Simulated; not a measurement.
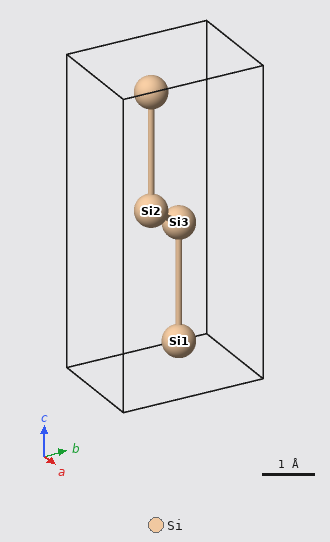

**Figure 1.** The input geometry (ball-and-stick view of the cell of the calculation, seen slightly off an axis; atoms are numbered from 1 in the order of the input). An atom can appear more than once, as a periodic image. Near neighbours in the periodic cell (some may lie outside the picture): Si has 4 Si at 2.38 to 2.40 Å.

**Single-point calculation of Si**

- system: Si (4 atoms in the cell)
- method: DFT r2SCAN, scalar-relativistic, plane waves, PAW, no spin polarisation

The structure derives from a Materials Project entry. It belongs to a series of runs on one base structure; here: band edges sought over the zone. Figures and captions count atoms from 1; the log counts them from 0 in places.

**The input**
```yaml
crystal:
  lattice:
    - [3.9468656084, 0.0, 0.0]
    - [-1.9734328042, 3.4180858822, 0.0]
    - [0.0, 0.0, 6.2892750777]
  atoms:
    - { symbol: Si, position: [0.3333333333, 0.6666666667, 0.0608608547] }
    - { symbol: Si, position: [0.6666666667, 0.3333333333, 0.5608608547] }
    - { symbol: Si, position: [0.3333333333, 0.6666666667, 0.4391391453] }
    - { symbol: Si, position: [0.6666666667, 0.3333333333, 0.9391391453] }
basis:
  ecutwfc: 500
kpoints:
  mp_grid: { grid: [12, 12, 4] }
  band_path: { path: [VBM, CBM], npoints: 2 }
hamiltonian:
  xc: r2scan
scf:
  occupations: { method: gaussian, width: 0.02 }
output:
  forces: true
  stress: true
  eigenvalues: true
checkpoint:
  read: start.run
  write: ck
  compress: false
  write_wavefunctions: false
  write_every: 100000
```

Machine: 1 thread of Arm Neoverse V2, 24 GiB of memory available, shared host.

Launched with:
```bash
dft run input.yaml --threads 1 --pin off --max-ram 2560MiB --backend cpu --events-out ev --progress --plain --runs-dir out
```

**What the program printed**
```
Engine: dft, aarch64-unknown-linux-gnu
Pseudopotentials: kind: paw
Pseudopotential: Si, paw, valence charge 4, recommended cutoff 500 eV (meta_gga), Si.paw
Functional definition: r2SCAN
  parameter k0 = 0.174
  parameter k1 = 0.065
  parameter a1 = 4.9479
  exchange = r2scan_x(k0 = k0, k1 = k1, a1 = a1)
  correlation = r2scan_c
Crystal: 4 atoms, lattice volume = 84.847 Å³
Basis set: ecut = 500 eV, 2177 PW (Γ), exchange–correlation on 120×120×192 points (64 copies of the dense FFT grid, shifted against one another)
Bands: 12, of which v1, the nominal top of the filled ones, is band 8 counted from 1 (7 counted from 0)
Symmetry: 24 space group operations
Space group: P63/mmc (ITA 194), of the structure as read, at distance tolerance 4.4e-5 Å
k-points: 57 of 576
Non-local potential: Si, projectors of the file, l = 0: 2, l = 1: 2, l = 2: 2
PAW form: soft (Blöchl's): semilocal exchange-correlation on the pseudo side does not see the compensation charge
PAW frozen core: Si, regenerated for the run's functional (the file was generated under x = pbe(κ = 0.804, μ = 0.2195149727645171), c = pbe(β = 0.06672455060314922))
PAW one-centre angular grid: Si, 302 points (default); XC on 160 Gauss nodes
Initial density: read from a saved state, or passed on in memory by an earlier SCF of this step, an earlier step, the calling program or the single point that the run made first
Initial wavefunctions: pseudopotential atomic-orbital guess
Functional: x = r2scan, c = r2scan; τ floored in thin density (d = 2e-4 eV/Å³)
iter 1 solved again at ethr=4.53e-8 eV; its pass at ethr=3.10e-3 eV (dr2=7.24e-6 eV) is discarded
SCF iter   1: F=—  HF=-2556.113540 eV  |F-HF|=—  |Δ(HF+E_count)|=         —  Δρ=2.04e-7  dr2=3.53e-11  dr2_τ=3.73e-13  ethr=4.53e-8  ⟨swp⟩=3.1  Hψ=7213  notcnv=0
eigensolver tolerance schedule: the retry pair's looser diagonalisation over-reported the residual by 205351.93 of it (diagonalisation noise at an unbounded share of the residual, at the tolerance the schedule requests for it); recorded, not acted on — ethr = c·dr2/N_el stays at c = 1.0e-1
preconditioner: auto → none  [insulator: Δε(μ)=0.567 eV  Ē_g=8.173 eV  σ=0.020 eV  W_gap=1.00  n_scr=10 (ndim 8)  ℏωp=16.1 eV  f_vac=0.000  D(μ)=0.00/eV (n_scr^D=0)  ε∞_Penn≈4.9]
SCF iter   2: F=-2556.113540 eV  HF=-2556.113540 eV  |F-HF|=1.36e-12  |Δ(HF+E_count)|=   1.29e-8  Δρ=8.38e-8  dr2=7.21e-12  dr2_τ=2.24e-13  ethr=1.00e-12  ⟨swp⟩=5.9  Hψ=3118  notcnv=0
SCF 1 converged in 2 iterations: F = -2556.113540 eV  dr2 = 7.21e-12
  greatest PAW one-centre occupation: 0.640 electrons in one spin orbital (limit 2), on the Si atom at site 3 (counted from 0), in its partial waves of l = 0
NSCF: frozen V_eff on 28 k-points
NSCF: frozen V_eff on 28 k-points
NSCF: frozen V_eff on 28 k-points
NSCF: frozen V_eff on 12 k-points
NSCF: frozen V_eff on 8 k-points
NSCF: frozen V_eff on 8 k-points
NSCF: frozen V_eff on 8 k-points
NSCF: frozen V_eff on 8 k-points
NSCF: frozen V_eff on 5 k-points
NSCF: frozen V_eff on 3 k-points
SCF converged after 2 iterations
Free energy (F): -2556.113540 eV
Harris-Foulkes:  -2556.113540 eV  (|F-HF|=1.36e-12)
Internal energy: -2556.113540 eV  (E = F + TS)
E sigma→0 (E₀):  -2556.113540 eV
Fermi energy:    6.029488 eV
--- Per-component energies (eV) ---
  E_band       = 7.004624
  E_kinetic    = 158.390347
  E_local      = -115.119406  (includes V_loc(G=0)·N_el)
  E_nonlocal   = 98.663327
  E_hartree    = 31.949189
  E_xc         = -204.498133
  E_vxc        = -196.917165  (∫ρ·V_xc dr)
  E_paw        = -2077.650874  (= ΣΔE_a)
  E_vpaw       = -9.638330  (= ΣTr[D̂ρ^β])
  E_aug_tail   = 0.000018  (compensation charges beyond the density's cutoff)
  E_vtau       = 7.727476  (kinetic-family band-sum trace: ∫τ·v_τ [+ j·A + Jᵃ·Aᵃ] dr)
  E_ewald      = -447.542276
  E_core_change = -0.305732  (= ΣΔE_core)
  E_smearing   = -0.000000  (= −TS)
  E_closure    = -0.000000  (closes the sum)
  Σ components = -2556.113540   (vs F -2556.113540, Δ=0.00e0)
--- Forces (eV/Å), atoms counted from 1 ---
  atom   1  Si    -0.00000000    -0.00000000     0.00016907
  atom   2  Si     0.00000000     0.00000000     0.00016907
  atom   3  Si    -0.00000000    -0.00000000    -0.00016907
  atom   4  Si     0.00000000     0.00000000    -0.00016907
  max |Σ_I F_I| component: 1.85e-17 eV/Å
--- Stress (GPa, compression-positive) ---
       -6.453455      -0.000000      -0.000000
       -0.000000      -6.453455       0.000000
       -0.000000       0.000000      -0.003543
  P = ⅓ Tr σ = -4.3035 GPa (-43.035 kbar)
--- Band table (eV; the first three rows and the last of 57) ---
  k-point 0: bands = ["-6.5906", "-4.1134", "-1.4122", "4.0582", "4.0582", "5.6435", "5.7460", "5.7460", "6.5575", "7.8152", "7.8152", "8.8552"]
  k-point 1: bands = ["-6.3749", "-4.7975", "-0.3353", "4.1085", "4.2291", "4.2291", "5.3623", "5.3623", "6.7846", "8.1601", "8.1601", "8.3659"]
  k-point 2: bands = ["-5.7453", "-5.7453", "1.7550", "1.7550", "4.7100", "4.7100", "4.7100", "4.7100", "7.4386", "7.4386", "8.8806", "8.8806"]
  k-point 56: bands = ["-3.2240", "-3.2240", "-1.7569", "-1.7569", "1.4010", "1.4010", "3.9516", "3.9516", "7.8110", "7.8110", "9.9955", "9.9955"]
```

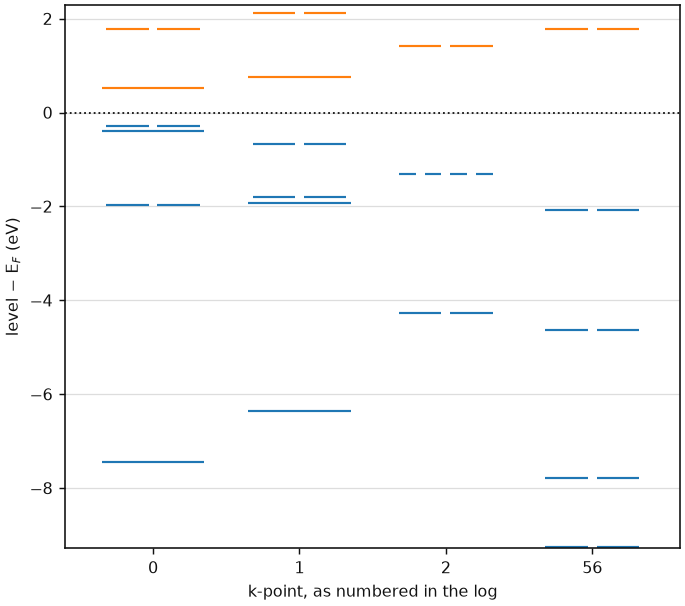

**Figure 2.** Kohn–Sham levels near the Fermi level (dotted) at the few k-points that the log prints; levels within 0.02 eV of each other stand side by side. Among these points the highest filled and lowest empty levels are 0.81 eV apart; the gap on the full mesh, 0.57 eV, has an edge at a point that isn't printed.

**Summary**

| quantity | value |
| --- | --- |
| outcome | converged |
| space group (tolerance 0.01 Å) | P6₃/mmc (194) |
| electrons treated | 16 |
| free energy | −2556.1135 eV |
| Fermi energy | 6.029 eV |
| gap on the k-point mesh | 0.57 eV |
| gap on the band path | 0.57 eV |
| pressure | −4.30 GPa |
| largest force (length of the vector) | under 0.001 eV/Å |
| wall time | 12 s |
| peak memory | 0.53 GiB |
